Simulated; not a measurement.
Pnnm (COD entry) AlH3, size series, space group Pnnm: Lowdin charge (valence less population).

Level of theory: Kohn-Sham DFT, PBE, PAW (set soft_2), plane waves. Run with cutoff 420 eV, 1×1×1 k-mesh, Fermi-Dirac occupations, smearing width 0.05 eV, threads 4, repeats 1×1×1. One k-point samples the zone, so gaps and level spacings can miss the band edges. Only the Γ point is sampled in the main run, in a cell whose shortest periodic width is 11 Å.

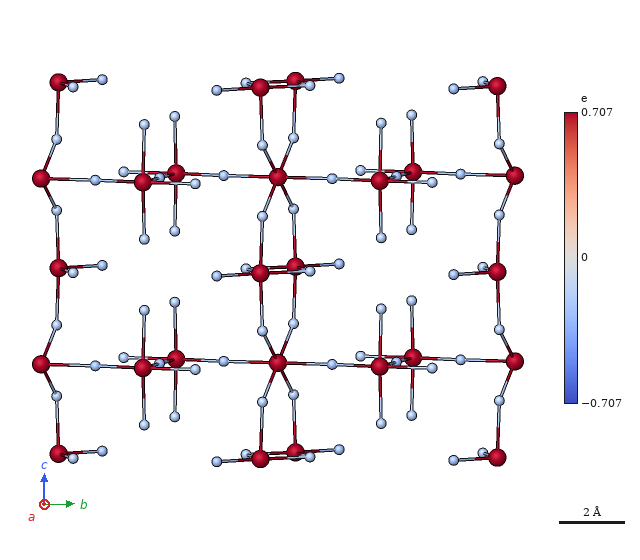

Atoms coloured by Lowdin charge (valence less population). Drawn is a slice 4 Å thick, seen along the normal of the bc plane.

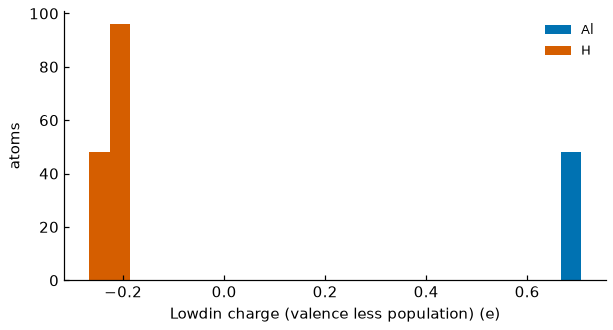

Lowdin charge (valence less population) as a stacked histogram.

**Question.** What does this show?

Of the Lowdin charge (valence less population) by atom, the largest in size is 0.707 e, on Al3; means by element: Al 0.705, H -0.211. Electrons move towards the most electronegative element, H, which turns negative. Symmetry leaves 6 kinds of site among the 192 atoms, and equivalent atoms carry values of equal size.

These charges lack the spilled electrons, 0.018 e an atom on average. Lowdin charge (valence less population) by element, in e:

```tsv
element	atoms	mean	spread (r.m.s.)	least	largest
Al	48	0.705	0.002	0.702	0.707
H	144	-0.211	0.031	-0.268	-0.187
```

The atoms farthest from the mean of their element:

```tsv
atom	x, y, z (Å)	Lowdin charge (valence less population) (e)
H7	0.00, 3.68, 2.89	-0.268
H8	2.69, 0.00, 0.00	-0.268
H31	0.00, 3.68, 8.66	-0.268
H32	2.69, 0.00, 5.78	-0.268
H55	0.00, 11.03, 2.89	-0.268
H56	2.69, 7.36, 0.00	-0.268
H79	0.00, 11.03, 8.66	-0.268
H80	2.69, 7.36, 5.78	-0.268
```

Measured cost of this study's runs, whether or not they are used above (AlH3, 192 atoms), all on 4 threads of Arm Neoverse V2, shared host:

| run | level | k-mesh | cutoff | runs | wall time |
| --- | --- | --- | --- | --- | --- |
| SCF and DOS | PBE | 1×1×1 | 420 eV | 3 | 18 to 19 s each |
| SCF and DOS | PBE0 | 1×1×1 | 420 eV | 1 | 3.5 min |
| SCF and DOS | PBE, medium-accuracy support functions | 1×1×1 | 420 eV | 1 | 66 s |
| SCF and DOS | r2SCAN+rVV10 | 1×1×1 | 500 eV | 1 | 62 s |
| SCF and DOS | r2SCAN | 1×1×1 | 500 eV | 1 | 35 s |
| SCF and DOS | PBE | 2×2×2 | 420 eV | 1 | 2.6 min |
| SCF and DOS (altered settings) | PBE | 1×1×1 | 250 eV | 1 | 9 s |
| SCF and DOS | PBE, spin-polarised | 1×1×1 | 420 eV | 1 | 23 s |

[Logs are printed without paths, hosts, clocks, repeated set-up lines and the standing remarks that a program may print on its own settings, such as how far it seeks lower states.]

[Hosts, paths, dates, database ids (printed as entryN), source tags and the programs' standing remarks are cut or masked in the printed files.]
